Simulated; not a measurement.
**NH2S (doublet): trial inputs and their diagnosis**

2 inputs are run for NH2S (doublet) as typed; the log has to tell whether the result can be used and what must change.

The runs use an electronic-structure code, Gaussian basis; the settings change from run to run.

## 1. The geometry

The geometry is a PBE0/def2-TZVP stationary point (not a proven minimum).

4 atoms, charge 0, spin multiplicity 2.

Atoms are counted from 1 here; the program's logs count them from 0.

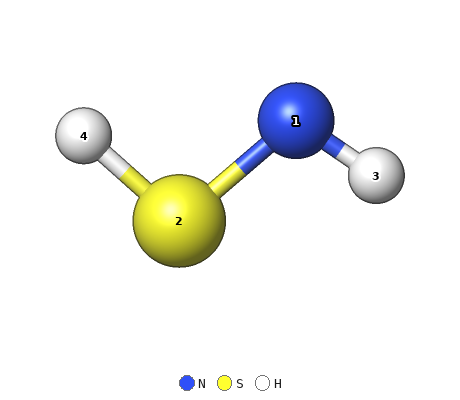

The geometry (nitrogen blue, sulfur yellow, hydrogen white); atoms are numbered from 1 in the order of the file.

## 2. Try 1

Contents of in.yaml:

```yaml
crystal:
  periodic: [false, false, false]
  atoms:
    - {symbol: N, position_ang: [0.000000, -0.187817, 1.099702]}
    - {symbol: S, position_ang: [0.000000, 0.096160, -0.500007]}
    - {symbol: H, position_ang: [0.000000, 0.740397, 1.531227]}
    - {symbol: H, position_ang: [0.000000, -1.189495, -0.906663]}
basis:
  gaussian: {orbitals: cc-pVDZ}
magnetization: {spin_polarized: false, initial_magnetization: 1}
correlation: {active_space: {window: {electrons: 4, orbitals: 3}}}
```

Command:

```sh
$ dft run in.yaml --threads 1 --pin off --events-out ev --progress --plain --max-ram 2393MiB
```

What it wrote:

```text
Functional definition: HF
  name "HF"
  cite "Fock, Z. Phys. 61, 126 (1930) doi:10.1007/BF01340294"
  parent pbe
  exchange = exact_x
  correlation = 0
417 factors; integrals over basis functions are off by at most 1.5e-3 eV
mean field evaluation 1: about -12327.0418 eV, gradient 2.3e1 eV
mean field evaluation 2: about -12327.0886 eV, gradient 2.3e1 eV
mean field evaluation 4: about -12328.8685 eV, gradient 2.5e0 eV
mean field evaluation 8: about -12329.0771 eV, gradient 2.7e-1 eV
mean field evaluation 16: about -12326.1732 eV, gradient 1.1e1 eV
mean field -12329.07769241 eV, -453.0852482470 hartree, gradient 1.9e-6 eV, S^2 0.750000; 1 other end points of the search recorded, 0 dependent functions left out
reference -12329.07769241 eV, -453.0852482470 hartree; 13, 12 occupied and 29, 30 virtual orbitals, 417 factors
Error: 4 electrons in 3 orbitals form no window around the highest filled level of the reference
```

Run time: 0.15 s. Hardware: 1 thread of AMD EPYC 9R45, shared host.

**Diagnosis.** The run stopped with an error. The active window can't be built from these electrons and orbitals. Cure: choose counts that fit the spin, the electrons and the basis.

## 3. Try 2

Contents of in.yaml:

```yaml
crystal:
  periodic: [false, false, false]
  atoms:
    - {symbol: N, position_ang: [0.000000, 0.096160, -0.200007]}
    - {symbol: S, position_ang: [0.000000, 0.096160, -0.500007]}
    - {symbol: H, position_ang: [0.000000, 0.740397, 1.531227]}
    - {symbol: H, position_ang: [0.000000, -1.189495, -0.906663]}
basis:
  gaussian: {orbitals: cc-pVDZ, point_charges: [{charge: -0.50, position_ang: [4.181, 0.685, -0.833]}]}
magnetization: {spin_polarized: false, initial_magnetization: 1}
hamiltonian: {xc: {name: PBE}}
correlation: {method: bccd, electrons: valence}
```

Launched as before.

What it wrote, cut to the lines that bear on the results:

```text
Functional definition: PBE
  name "PBE"
  cite "Perdew, Burke & Ernzerhof, Phys. Rev. Lett. 77, 3865 (1996) doi:10.1103/PhysRevLett.77.3865"
  parent pbe
[...]
418 factors; integrals over basis functions are off by at most 1.1e-3 eV
[...]
a density is far from that of the atoms, so the factors are made again for it
476 factors; integrals over basis functions are off by at most 3.1e-4 eV
[...]
mean field -11086.20923881 eV, -407.4106750236 hartree, gradient 4.6e-6 eV, S^2 0.750000; 3 other end points of the search recorded, 0 dependent functions left out
[...]
6 core orbitals not correlated: weight in the atoms' cores, before any rotation towards them, 0.953 or more for the frozen orbitals, at most 0.030 for the correlated occupied ones
reference -11060.58772353 eV, -406.4691017042 hartree; 7, 6 occupied and 29, 30 virtual orbitals, 476 factors
second order -5.71540492 eV of doubles, -0.44462986 eV of singles
cycle   1  -6.38274445 eV  change   -9.1e-1 eV  update   6.5e-2
[...]
cycle  21  -6.95955155 eV  change   -1.8e-6 eV  update   2.6e-6
WARN: these amplitudes may be one of several solutions (largest doubles amplitude 0.06, level shift 5.13 eV)
Total energy: -11067.54727508 eV, -406.7248605064 hartree
```

Run time: 2.4 s. Hardware: 1 thread of AMD EPYC 9R45, shared host.

What is wrong: The run converged, which proves nothing about the input. One atom lies on top of another. The shortest distance is 0.30 Å, against 1.02 Å in the geometry of step 1. Its energy belongs to another geometry. Cure: restore its position.

## 4. How the runs ended

```
try                level                ended                                                               cause    time
  1  CASSCF(4,3)/cc-pVDZ  stopped by an error  the active window can't be built from these electrons and orbitals  0.15 s
  2         BCCD/cc-pVDZ            converged                                     one atom lies on top of another   2.4 s
```

1 stopped by an error, 1 converged. The input that converges on a wrong geometry or spin is the dangerous one: no error points at it, so geometry and ⟨S²⟩ have to be checked.
